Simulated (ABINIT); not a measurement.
# CuCl (R3m): a self-consistent loop beyond G0W0, cycle by cycle, part 5 of 5

How far does self-consistency move the gap of CuCl (R3m)?

ABINIT 10.8.3; LDA and many-body steps on it, plane waves. Known limits of the many-body steps: not at the basis limit; d shell near the gap, gap tends to lie low; coarse k mesh.

So far. Step 26 (QSGW, cycle 8): Against the cycle before, the gap moves by −0.019 eV.

In doubt: a PseudoDojo file used here is known to give poor structures and forces, which bears on pressures, cells, forces and phonons.

## 28. Screening, 4×4×4 mesh, 35 bands, screening to 87.1 eV

This step: RPA screening on LDA from quasiparticle energies and orbitals, plane waves, norm-conserving pseudopotentials.

File run.abi:

```
acell 3*1.0 Angstrom
rprim 
  1.917158992637 1.106872260478 3.068559507900
  -1.917158992637 1.106872260478 3.068559507900
  -0.000000000000 -2.213744520957 3.068559507900
ntypat 2
znucl 29 17
natom 2
typat 1 2
xred 
  0.987294000000 0.987294000000 0.987294000000
  0.245706000000 0.245706000000 0.245706000000
pp_dirpath "pseudos"
pseudos "Cu.upf, Cl.upf"
ecut 38
ngkpt 4 4 4
nshiftk 1
shiftk 0 0 0
kptopt 1
chksymbreak 0
istwfk *1
occopt 1
irdwfk 1
optdriver 3
nband 35
ecuteps 3.2
inclvkb 2
awtr 1
symchi 1
irdqps 1
gwcalctyp 28
nqptdm 12
qptdm 
  0.2500000000 0.0000000000 0.0000000000
  0.5000000000 0.0000000000 0.0000000000
  0.2500000000 0.2500000000 0.0000000000
  0.5000000000 0.2500000000 0.0000000000
  -0.2500000000 0.2500000000 0.0000000000
  0.5000000000 0.5000000000 0.0000000000
  0.2500000000 0.2500000000 0.2500000000
  0.5000000000 0.2500000000 0.2500000000
  -0.2500000000 0.2500000000 0.2500000000
  0.5000000000 0.5000000000 0.2500000000
  -0.2500000000 0.5000000000 0.2500000000
  0.5000000000 0.5000000000 0.5000000000
indata_prefix "in"
outdata_prefix "out"
tmpdata_prefix "tmp"
```

File mrgscr.stdin:

```
2
merged
q0_SCR
out_SCR
1
```

Command:

```sh
> OMP_NUM_THREADS=1 mpirun -n 8 abinit run.abi > log; mrgscr < mrgscr.stdin
```

Numbers of over 12 decimals in the logs are rounded to 6 here.

Log:

```text
.Version 10.8.3 of ABINIT. v10.8.2 released Aug 2026.

 Symmetries : space group R3 m (#160); Bravais hR (rhombohedral)
[... echo of the input left out ...]
== DATASET  1 ==================================================================
-   mpi_nproc: 8, omp_nthreads: 1 (-1 if OMP is not activated)

--- !DatasetInfo
iteration_state: {dtset: 1, }
dimensions: {natom: 2, nkpt: 13, mband: 35, nsppol: 1, nspinor: 1, nspden: 1, mpw: 2970, }
cutoff_energies: {ecut:  38.0, pawecutdg:  -1.0, }
[...]
q-point number  1        q = ( 0.250000, 0.000000, 0.000000) [r.l.u.]
--------------------------------------------------------------------------------
[... chi0 elements left out ...]
  Average fulfillment of the sum rule on Im[epsilon] for q-point    2 :     38.88  [%]

--------------------------------------------------------------------------------
  q-point number  2        q = ( 0.500000, 0.000000, 0.000000) [r.l.u.]
--------------------------------------------------------------------------------
[... chi0 elements left out ...]
  Average fulfillment of the sum rule on Im[epsilon] for q-point    3 :     33.01  [%]

 [... 10 further q-points ...]
```

It took 5.6 s on 8 MPI ranks of Arm Neoverse V1, shared host; peak memory 0.93 GiB.

This step gave:

```yaml
plasma_frequency: 30.29 eV
plane_waves_in_the_screening_matrix: 65
```

This screening reads the quasiparticle levels of the cycle before.

## 29. QSGW, cycle 9

This step: QSGW on LDA, plane waves, norm-conserving pseudopotentials.

run.abi, as its differences from that of step 28:

```diff
@@ -23,12 +23,10 @@
 irdwfk 1
-optdriver 3
+optdriver 4
 nband 35
-ecuteps 3.2
-inclvkb 2
-awtr 1
-symchi 1
-irdqps 1
 gwcalctyp 28
-nqptdm 12
-qptdm 
+ecutsigx 38
+symsigma 0
+nkptgw 13
+kptgw 
+  0.0000000000 0.0000000000 0.0000000000
   0.2500000000 0.0000000000 0.0000000000
@@ -45,2 +43,21 @@
   0.5000000000 0.5000000000 0.5000000000
+bdgw 
+  6 20
+  6 20
+  6 20
+  6 20
+  6 20
+  6 20
+  6 20
+  6 20
+  6 20
+  6 20
+  6 20
+  6 20
+  6 20
+ecuteps 3.2
+irdscr 1
+ppmodel 1
+irdqps 1
+rhoqpmix 0.3
 indata_prefix "in"
```

Command:

```sh
> OMP_NUM_THREADS=1 mpirun -n 8 abinit run.abi > log
```

Log:

```text
.Version 10.8.3 of ABINIT. v10.8.2 released Aug 2026.

 Symmetries : space group R3 m (#160); Bravais hR (rhombohedral)
[... echo of the input left out ...]
== DATASET  1 ==================================================================
-   mpi_nproc: 8, omp_nthreads: 1 (-1 if OMP is not activated)

--- !DatasetInfo
iteration_state: {dtset: 1, }
dimensions: {natom: 2, nkpt: 13, mband: 35, nsppol: 1, nspinor: 1, nspden: 1, mpw: 2970, }
cutoff_energies: {ecut:  38.0, pawecutdg:  -1.0, }
[...]
.  kptgw no:  3; Maximum DeltaE = (  -0.004  -0.000) for band index: 15
[...]
.  kptgw no: 12; Maximum DeltaE = (  -0.004   0.000) for band index: 14
.  kptgw no: 13; Maximum DeltaE = (  -0.001  -0.013) for band index:  4

== END DATASET(S) ==============================================================
================================================================================

 -outvars: echo values of variables after computation  --------
           etotal      0.0000000000E+00
            nband          35
             nkpt          13
          spgroup         160
 [... the other variables as echoed above ...]

 Calculation completed.
```

The job ended after 38 s (8 MPI ranks; peak memory 2.4 GiB).

This step gave:

| Quantity | Value |
| --- | --- |
| quasiparticle gap on the mesh | 2.905 eV |
| gap of the density functional on the mesh | 0.3954 eV |
| k of the valence top | 0, 0, 0 |
| k of the conduction bottom | 0, 0, 0 |
| least direct quasiparticle gap on the computed points | 2.905 eV |

Against the cycle before, the gap moves by −0.001 eV.

## 30. The runs together

Times are wall times on 8 MPI ranks of Arm Neoverse V1, shared host, good to a factor of about two. A run's time includes the screening step that it read.

```tsv
run	mesh	bands	screening cutoff (eV)	DFT gap (eV)	gap on the mesh (eV)	direct (eV)	ε∞ used	time
G0W0	4×4×4	35	87.1	0.395	1.748	1.748	23.85	8.9 s
QSGW, cycle 1	4×4×4	35	87.1	0.395	2.113	2.113	23.85	46 s
QSGW, cycle 2	4×4×4	35	87.1	0.395	2.969	2.969	7.47	48 s
QSGW, cycle 3	4×4×4	35	87.1	0.395	3.196	3.196	6.25	48 s
QSGW, cycle 4	4×4×4	35	87.1	0.395	3.162	3.162	6.01	47 s
QSGW, cycle 5	4×4×4	35	87.1	0.395	3.060	3.060	6.04	48 s
QSGW, cycle 6	4×4×4	35	87.1	0.395	2.972	2.972	6.13	46 s
QSGW, cycle 7	4×4×4	35	87.1	0.395	2.925	2.925	6.21	46 s
QSGW, cycle 8	4×4×4	35	87.1	0.395	2.906	2.906	6.26	49 s
QSGW, cycle 9	4×4×4	35	87.1	0.395	2.905	2.905	6.28	46 s
```

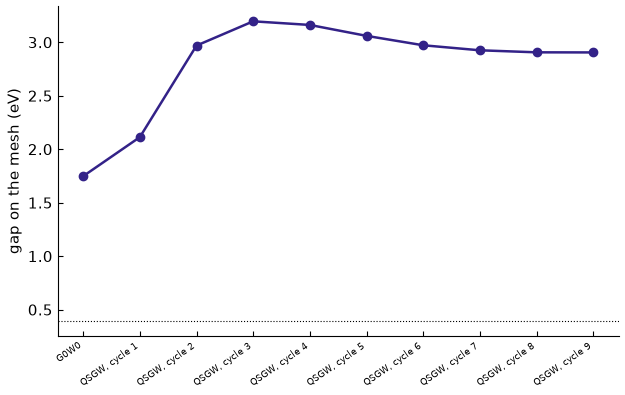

The gap through the cycles; the dotted line is the starting gap.

## 31. Results

| Item | Value |
| --- | --- |
| G0W0 | 1.748 eV |
| QSGW, cycle 1 | 2.113 eV |
| QSGW, cycle 2 | 2.969 eV |
| QSGW, cycle 3 | 3.196 eV |
| QSGW, cycle 4 | 3.162 eV |
| QSGW, cycle 5 | 3.060 eV |
| QSGW, cycle 6 | 2.972 eV |
| QSGW, cycle 7 | 2.925 eV |
| QSGW, cycle 8 | 2.906 eV |
| QSGW, cycle 9 | 2.905 eV |
| known limits | not at the basis limit; d shell near the gap, gap tends to lie low; coarse k mesh |

**Reading.** Only the bands that the input lists are updated; the others, empty or deep, keep the functional's energies or take a rigid shift. QSGW ends at 2.90 eV, +1.16 eV from G0W0, after 9 cycles that took 7 min beside the first screening; the last moved the gap by 0.001 eV. Bands and cutoff are finite, so the gap is not at the basis limit. The miss can reach some tenths of an eV and take either sign; the mesh is an error of its own. The 4×4×4 mesh is coarse for this cell, which bears on the long-range parts of exchange and screening. In the updated screening the q = 0 part is built from Kohn-Sham bands under a rigid shift, the other q from the quasiparticle levels. A d shell, filled or nearly so, lies near the gap. One-shot GW converges very slowly in bands there, not always from below, and on a semilocal start the gap tends to come out low; starts rich in exact exchange can overshoot instead.

[Paths, hosts, dates, memory and timing lines, banners, echoed tables and standing remarks are left out of the program output.]

[Logs are printed without paths, hosts, clocks, repeated set-up lines and the standing remarks that a program may print on its own settings, such as how far it seeks lower states.]

[Runs of the session that timed out or met a known fault of the program may be left out.]

[Hosts, paths, dates, database ids (printed as entryN), source tags and the programs' standing remarks are cut or masked in the printed files.]

[G0W0 gaps are taken among the corrected bands and points alone; a level outside them can change the order at an edge.]

[Where the unnamed code stands beside ABINIT at settings called matched, ABINIT's density can come from a denser mesh and the files from another edition; pairs whose starting gaps differed by over 0.03 eV were left out, so agreement reads better than it is.]
